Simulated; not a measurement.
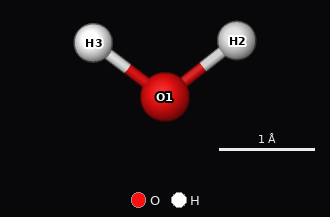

**Figure 1.** The starting structure (ball-and-stick view, seen on its broad side; atoms are numbered from 1 in the order of the input). Bond lengths as drawn: H–O 0.96 Å.

**Geometry relaxation, with input and output: H$_{2}$O**

The run: geometry relaxation of H$_{2}$O. Method and program: RKS PBE0-D4/def2-TZVP.

Figures and captions count atoms from 1; the log counts them from 0 in places.

The input:
```yaml
crystal:
  periodic: [false, false, false]
  atoms:
    - {symbol: O, position_ang: [0.152690, 0.065107, -2.413732]}
    - {symbol: H, position_ang: [1.097029, 0.091318, -2.240491]}
    - {symbol: H, position_ang: [-0.143515, 0.970408, -2.290520]}
basis:
  gaussian: {orbitals: def2-TZVP}
hamiltonian: {xc: pbe0, dispersion: d4}
relax: {f_tol: 0.005, max_steps: 200}
```

Hardware: 4 threads of Arm Neoverse V1, 23 GiB of memory available, shared host.

Launch command:
```bash
dft run in.yaml --threads 4 --pin off --events-out ev --progress --plain --max-ram 9574MiB
```

What the program printed:
```
Functional definition: PBE0
  name "PBE0"
  cite "Adamo & Barone, J. Chem. Phys. 110, 6158 (1999) doi:10.1063/1.478522"
  cite "Perdew, Burke & Ernzerhof, Phys. Rev. Lett. 77, 3865 (1996) doi:10.1103/PhysRevLett.77.3865"
  parent pbe
  parameter a = 0.25
  parameter kappa = 0.804
  parameter beta = 0.06672455060314922
  exchange = (1 - a)*pbe_x(kappa = kappa, mu = beta*pi^2/3) + a*exact_x
  correlation = pbe_c(beta = beta)
239 factors; their error is unknown
mean field evaluation 1: about -2074.4242 eV, gradient 5.0e1 eV
mean field evaluation 2: about -2069.6194 eV, gradient 7.2e1 eV
mean field evaluation 4: about -2078.3293 eV, gradient 1.6e-1 eV
mean field evaluation 8: about -2078.3329 eV, gradient 2.6e-1 eV
mean field -2078.33298126 eV, -76.3773283167 hartree, gradient 1.3e-5 eV, S^2 0.000000; 0 other end points of the search recorded, 0 dependent functions left out
the calculation of the forces begins
reference -2078.33299530 eV, -76.3773288326 hartree; 5, 5 occupied and 38, 38 virtual orbitals, 239 factors
relax step   1: F+E_penalty+E_count = -2078.33724162 eV  Δ(F+E_penalty+E_count) = +0.000e0 eV  max|allowed force component| = 6.380e-2 eV/Å  Δτ_max = 0.0000 Å  (23 SCF iters, accepted)
these checks for a lower state are left out or cut short: starts, cluster_reference, orbital_swaps, neighbouring_geometries, increment
239 factors; their error is unknown
mean field evaluation 16: about -2078.3294 eV, gradient 2.6e-1 eV
mean field -2078.33304733 eV, -76.3773307445 hartree, gradient 1.2e-5 eV, S^2 0.000000; 0 other end points of the search recorded, 0 dependent functions left out
the calculation of the forces begins
reference -2078.33306135 eV, -76.3773312597 hartree; 5, 5 occupied and 38, 38 virtual orbitals, 239 factors
relax step   2: F+E_penalty+E_count = -2078.33730531 eV  Δ(F+E_penalty+E_count) = -6.369e-5 eV  max|allowed force component| = 2.942e-2 eV/Å  Δτ_max = 0.0008 Å  (27 SCF iters, accepted)
these checks for a lower state are left out or cut short: starts, cluster_reference, orbital_swaps, neighbouring_geometries, increment
239 factors; their error is unknown
mean field -2078.33307639 eV, -76.3773318127 hartree, gradient 1.2e-5 eV, S^2 0.000000; 0 other end points of the search recorded, 0 dependent functions left out
the calculation of the forces begins
reference -2078.33309040 eV, -76.3773323274 hartree; 5, 5 occupied and 38, 38 virtual orbitals, 239 factors
relax step   3: F+E_penalty+E_count = -2078.33733226 eV  Δ(F+E_penalty+E_count) = -2.696e-5 eV  max|allowed force component| = 3.101e-3 eV/Å  Δτ_max = 0.0011 Å  (27 SCF iters, accepted)
239 factors; their error is unknown
mean field evaluation 32: about -2078.3294 eV, gradient 2.5e-1 eV
```

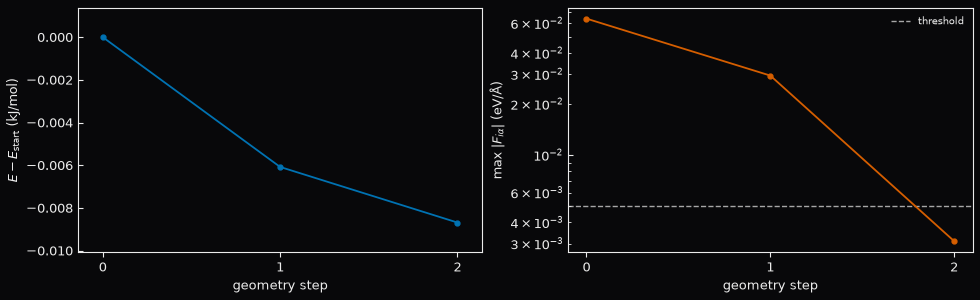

**Figure 2.** Progress of the relaxation, step by step (the first geometry is step 0 here and step 1 in the log). No atom moves by more than 0.005 Å after the best rigid fit. Over 2 geometry steps the energy falls by 0.01 kJ/mol. Largest force component: 0.064 eV/Å at the start, 0.0031 eV/Å at the end.

```
mean field -2078.33307639 eV, -76.3773318127 hartree, gradient 1.2e-5 eV, S^2 0.000000; 1 other end points of the search recorded, 0 dependent functions left out
the calculation of the forces begins
reference -2078.33309040 eV, -76.3773323274 hartree; 5, 5 occupied and 38, 38 virtual orbitals, 239 factors
Total energy: -2078.33734627 eV, -76.3774887277 hartree
Atom 0 at     0.153697     0.066558    -2.413271 Å, force     0.000736     0.001027     0.000331 eV/Å
Atom 1 at     1.097387     0.089983    -2.240687 Å, force    -0.003101     0.001415    -0.000277 eV/Å
Atom 2 at    -0.144880     0.970292    -2.290786 Å, force     0.002365    -0.002442    -0.000054 eV/Å
Dipole moment:     0.237879     0.341879     0.108803 e Å
```

Trajectory as extended XYZ (Å, eV, eV/Å), 3 frames, from step=1 to step=3:
```
3
Properties=species:S:1:pos:R:3:forces:R:3 step=1 energy=-2078.33724
O     0.1527    0.0651   -2.4137    0.0440   0.0638   0.0202
H     1.0970    0.0913   -2.2405   -0.0352  -0.0224  -0.0106
H    -0.1435    0.9704   -2.2905   -0.0088  -0.0414  -0.0096
3
Properties=species:S:1:pos:R:3:forces:R:3 step=2 energy=-2078.33731
O     0.1531    0.0657   -2.4135    0.0204   0.0294   0.0093
H     1.0970    0.0909   -2.2406   -0.0108  -0.0142  -0.0047
H    -0.1439    0.9702   -2.2906   -0.0096  -0.0152  -0.0047
3
Properties=species:S:1:pos:R:3:forces:R:3 step=3 energy=-2078.33733
O     0.1537    0.0666   -2.4133    0.0007   0.0010   0.0003
H     1.0974    0.0900   -2.2407   -0.0031   0.0014  -0.0003
H    -0.1449    0.9703   -2.2908    0.0024  -0.0024  -0.0001
```

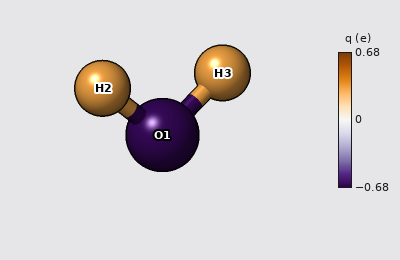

**Figure 3.** Mulliken charges, as the colour of each atom (ball-and-stick view, seen at an oblique angle; atoms are numbered from 1 in the order of the input; Mulliken charges depend strongly on the basis). By element: O −0.65 and H +0.32 e.

Summary:

| quantity | value |
| --- | --- |
| outcome | converged |
| total energy | −2078.3373 eV |
| mean-field energy | −2078.3331 eV |
| dispersion energy | −0.0043 eV |
| SCF solution under orbital rotations | stable |
| largest force (length of the vector) at the end | 0.003 eV/Å |
| dipole moment | 2.07 D |
| wall time | 0.55 s (CPU time 1.5 s) |
| peak memory | 0.49 GiB |
